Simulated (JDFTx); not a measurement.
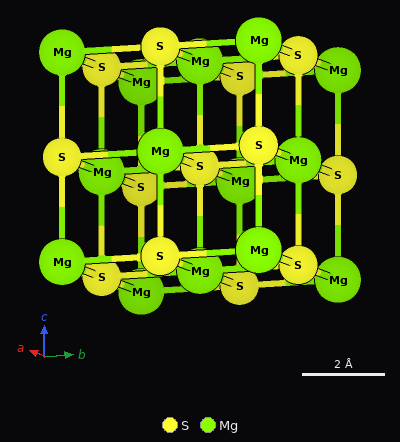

Fig. 1: The structure as given in the input (ball-and-stick view of the cell 4 times as large as that of the calculation, set on its symmetry axes, seen at an oblique angle). An atom can appear more than once, as a periodic image. Near neighbours in the periodic cell (some may lie outside the picture): S has 6 Mg at 2.60 Å; Mg has 6 S at 2.60 Å.

# Band-structure run of MgS

- system: MgS (Fm-3m, 2 atoms in the cell)
- method: Kohn-Sham DFT of a periodic cell, PBEsol with D3(BJ), PseudoDojo-SR-PBEsol-0.4.1-standard, no spin polarisation (JDFTx 1.7.0 (patched build))

The structure derives from an entry of the Crystallography Open Database.

## Input
```
include MgS.lattice
coords-type Lattice
include MgS.ionpos

ion-species pseudo/S.upf
ion-species pseudo/Mg.upf
elec-cutoff 42 336
elec-ex-corr gga-PBEsol
van-der-waals D3BJ
elec-smearing Gauss 0.0018374661
elec-n-bands 14
electronic-minimize nIterations 30 energyDiffThreshold 1e-06
davidson-band-ratio 1.3
forces-output-coords Cartesian
include path.kpoints
symmetries none
fix-electron-density run.$VAR

dump-name bands.$VAR
dump End Ecomponents EigStats BandEigs Kpoints Forces
```

## File MgS.lattice
```
lattice \
    0.0000000000     4.9164059721     4.9164059721 \
    4.9164059721     0.0000000000     4.9164059721 \
    4.9164059721     4.9164059721     0.0000000000
```

## File MgS.ionpos
```
ion S      0.5000000000     0.5000000000     0.5000000000 1
ion Mg     0.0000000000     0.0000000000     0.0000000000 1
```

## File path.kpoints
```
kpoint +0.0000000000 +0.0000000000 +0.0000000000 0.020000000000
kpoint +0.0714285714 +0.0000000000 +0.0714285714 0.020000000000
kpoint +0.1428571429 +0.0000000000 +0.1428571429 0.020000000000
kpoint +0.2142857143 +0.0000000000 +0.2142857143 0.020000000000
kpoint +0.2857142857 +0.0000000000 +0.2857142857 0.020000000000
kpoint +0.3571428571 +0.0000000000 +0.3571428571 0.020000000000
kpoint +0.4285714286 +0.0000000000 +0.4285714286 0.020000000000
kpoint +0.5000000000 +0.0000000000 +0.5000000000 0.020000000000
kpoint +0.5000000000 +0.0833333333 +0.5833333333 0.020000000000
kpoint +0.5000000000 +0.1666666667 +0.6666666667 0.020000000000
kpoint +0.5000000000 +0.2500000000 +0.7500000000 0.020000000000
kpoint +0.4375000000 +0.3125000000 +0.7500000000 0.020000000000
kpoint +0.3750000000 +0.3750000000 +0.7500000000 0.020000000000
kpoint +0.3281250000 +0.3281250000 +0.6562500000 0.020000000000
kpoint +0.2812500000 +0.2812500000 +0.5625000000 0.020000000000
kpoint +0.2343750000 +0.2343750000 +0.4687500000 0.020000000000
kpoint +0.1875000000 +0.1875000000 +0.3750000000 0.020000000000
kpoint +0.1406250000 +0.1406250000 +0.2812500000 0.020000000000
kpoint +0.0937500000 +0.0937500000 +0.1875000000 0.020000000000
kpoint +0.0468750000 +0.0468750000 +0.0937500000 0.020000000000
kpoint +0.0000000000 +0.0000000000 +0.0000000000 0.020000000000
kpoint +0.0833333333 +0.0833333333 +0.0833333333 0.020000000000
kpoint +0.1666666667 +0.1666666667 +0.1666666667 0.020000000000
kpoint +0.2500000000 +0.2500000000 +0.2500000000 0.020000000000
kpoint +0.3333333333 +0.3333333333 +0.3333333333 0.020000000000
kpoint +0.4166666667 +0.4166666667 +0.4166666667 0.020000000000
kpoint +0.5000000000 +0.5000000000 +0.5000000000 0.020000000000
kpoint +0.5250000000 +0.4500000000 +0.5250000000 0.020000000000
kpoint +0.5500000000 +0.4000000000 +0.5500000000 0.020000000000
kpoint +0.5750000000 +0.3500000000 +0.5750000000 0.020000000000
kpoint +0.6000000000 +0.3000000000 +0.6000000000 0.020000000000
kpoint +0.6250000000 +0.2500000000 +0.6250000000 0.020000000000
kpoint +0.5625000000 +0.2500000000 +0.6875000000 0.020000000000
kpoint +0.5000000000 +0.2500000000 +0.7500000000 0.020000000000
kpoint +0.5000000000 +0.2916666667 +0.7083333333 0.020000000000
kpoint +0.5000000000 +0.3333333333 +0.6666666667 0.020000000000
kpoint +0.5000000000 +0.3750000000 +0.6250000000 0.020000000000
kpoint +0.5000000000 +0.4166666667 +0.5833333333 0.020000000000
kpoint +0.5000000000 +0.4583333333 +0.5416666667 0.020000000000
kpoint +0.5000000000 +0.5000000000 +0.5000000000 0.020000000000
kpoint +0.4791666667 +0.4791666667 +0.5416666667 0.020000000000
kpoint +0.4583333333 +0.4583333333 +0.5833333333 0.020000000000
kpoint +0.4375000000 +0.4375000000 +0.6250000000 0.020000000000
kpoint +0.4166666667 +0.4166666667 +0.6666666667 0.020000000000
kpoint +0.3958333333 +0.3958333333 +0.7083333333 0.020000000000
kpoint +0.3750000000 +0.3750000000 +0.7500000000 0.020000000000
kpoint +0.6250000000 +0.2500000000 +0.6250000000 0.020000000000
kpoint +0.5833333333 +0.1666666667 +0.5833333333 0.020000000000
kpoint +0.5416666667 +0.0833333333 +0.5416666667 0.020000000000
kpoint +0.5000000000 +0.0000000000 +0.5000000000 0.020000000000
```

Launched with:
```bash
jdftx -c 1 -i bands.in -o bands.out
```

## Log
```
*************** JDFTx 1.7.0 (patched build) ***************

Input parsed successfully to the following command list (including defaults):
[... the input with its defaults ...]

---------- Initializing the Grid ----------
R =
[            0      4.91641      4.91641  ]
[      4.91641            0      4.91641  ]
[      4.91641      4.91641            0  ]
unit cell volume = 237.669
G =
[  -0.639002   0.639002   0.639002  ]
[   0.639002  -0.639002   0.639002  ]
[   0.639002   0.639002  -0.639002  ]
Minimum fftbox size, Smin = [  60  60  60  ]
Chosen fftbox size, S = [  60  60  60  ]

---------- Initializing tighter grid for wavefunction operations ----------
R =
[            0      4.91641      4.91641  ]
[      4.91641            0      4.91641  ]
[      4.91641      4.91641            0  ]
unit cell volume = 237.669
G =
[  -0.639002   0.639002   0.639002  ]
[   0.639002  -0.639002   0.639002  ]
[   0.639002   0.639002  -0.639002  ]
Minimum fftbox size, Smin = [  44  44  44  ]
Chosen fftbox size, S = [  48  48  48  ]

---------- Exchange Correlation functional ----------
Initalized PBEsol GGA exchange.
Initalized PBEsol GGA correlation.

---------- Setting up pseudopotentials ----------
Width of ionic core gaussian charges (only for fluid interactions / plotting) set to 0

Reading pseudopotential file 'pseudo/S.upf':
  'S' pseudopotential, 'PBESOL' functional
  Generated using ONCVPSP code by D. R. Hamann
  6 valence electrons, 2 orbitals, 6 projectors, 1001 radial grid points, with lMax = 2
    3S    l: 0   occupation:  2.0   eigenvalue: -0.631879
    3P    l: 1   occupation:  4.0   eigenvalue: -0.256451
  Core radius for overlap checks: 1.58 bohrs.

Reading pseudopotential file 'pseudo/Mg.upf':
  'Mg' pseudopotential, 'PBESOL' functional
  Generated using ONCVPSP code by D. R. Hamann
  10 valence electrons, 3 orbitals, 4 projectors, 1001 radial grid points, with lMax = 1
    2S    l: 0   occupation:  2.0   eigenvalue: -2.925002
    2P    l: 1   occupation:  6.0   eigenvalue: -1.710720
    3S    l: 0   occupation:  2.0   eigenvalue: -0.171965
  Core radius for overlap checks: 1.50 bohrs.

Initialized 2 species with 2 total atoms.

Folded 50 k-points by 1x1x1 to 50 k-points.

---------- Setting up k-points, bands, fillings ----------
No reducable k-points.
Computing the number of bands and number of electrons
Calculating initial fillings.
nElectrons:  16.000000   nBands: 14   nStates: 50

----- Setting up reduced wavefunction bases (one per k-point) -----
average nbasis = 3093.360 , ideal nbasis = 3089.877

Initializing DFT-D3(BJ) calculator:
	Parameters set for gga-PBEsol functional
	s6:  1.000  s8:  2.949
	a1:  0.447  a2:  6.174
	Per-atom parameters loaded for:
	 S:  sqrtQ[a0]:  4.041  Rcov[a0]:  1.928  CN: [ 0.00 0.99 1.99 ]
	Mg:  sqrtQ[a0]:  5.463  Rcov[a0]:  2.362  CN: [ 0.00 0.96 1.95 ]

---------- Setting up ewald sum ----------
Optimum gaussian width for ewald sums = 2.232947 bohr.
Real space sum over 1331 unit cells with max indices [  5  5  5  ]
Reciprocal space sum over 2197 terms with max indices [  6  6  6  ]

Computing DFT-D3 correction:
# coordination-number S 5.842
# coordination-number Mg 7.872
# diagonal-C6 S 125.81
# diagonal-C6 Mg 175.56
EvdW_6 =   -0.008363
EvdW_8 =   -0.013739

---------- Allocating electronic variables ----------
Reading n from file 'run.n' ... done
Initializing wave functions:  linear combination of atomic orbitals
Note: number of bands (14) exceeds available atomic orbitals (9)

----------- Band structure minimization -------------
Minimization will be done independently for each quantum number.

---- Minimization of quantum number:     0  [ +0.0000000 +0.0000000 +0.0000000 ]  0.040000000 ----
BandDavidson: Iter:   0  Eband: -0.067499860069238
BandDavidson: Iter:   1  Eband: -0.098687686941933  dEband: -3.118783e-02
BandDavidson: Iter:   2  Eband: -0.103637544002860  dEband: -4.949857e-03
BandDavidson: Iter:   3  Eband: -0.106904884249525  dEband: -3.267340e-03
[... 712 lines of inner loops ...]
BandDavidson: Iter:   8  Eband: -0.103863958754382  dEband: -2.727558e-06
BandDavidson: Iter:   9  Eband: -0.103864818087084  dEband: -8.593327e-07
BandDavidson: Converged (dEband<1.000000e-06)
	FillingsUpdate:  mu: +0.300000000  nElectrons: 16.000000

Dumping 'bands.eigStats' ...
	eMin: -2.502296 at state 20 ( [ +0.000000 +0.000000 +0.000000 ] spin 0 )
	HOMO: +0.231942 at state 20 ( [ +0.000000 +0.000000 +0.000000 ] spin 0 )
	mu  : +0.300000
	LUMO: +0.331268 at state 7 ( [ +0.500000 +0.000000 +0.500000 ] spin 0 )
	eMax: +0.779598 at state 9 ( [ +0.500000 +0.166667 -0.333333 ] spin 0 )
	HOMO-LUMO gap: +0.099326
	Optical gap  : +0.131919 at state 20 ( [ +0.000000 +0.000000 +0.000000 ] spin 0 )
Done!
```

## Summary

- outcome: converged
- space group (tolerance 0.01 Å): Fm-3m (225)
- electrons treated: 16
- gap on the band path: 2.70 eV
- hardware: 1 thread of Arm Neoverse V1, 24 GiB of memory available, shared host
- wall time: 40 s
- peak memory: 0.1 GiB
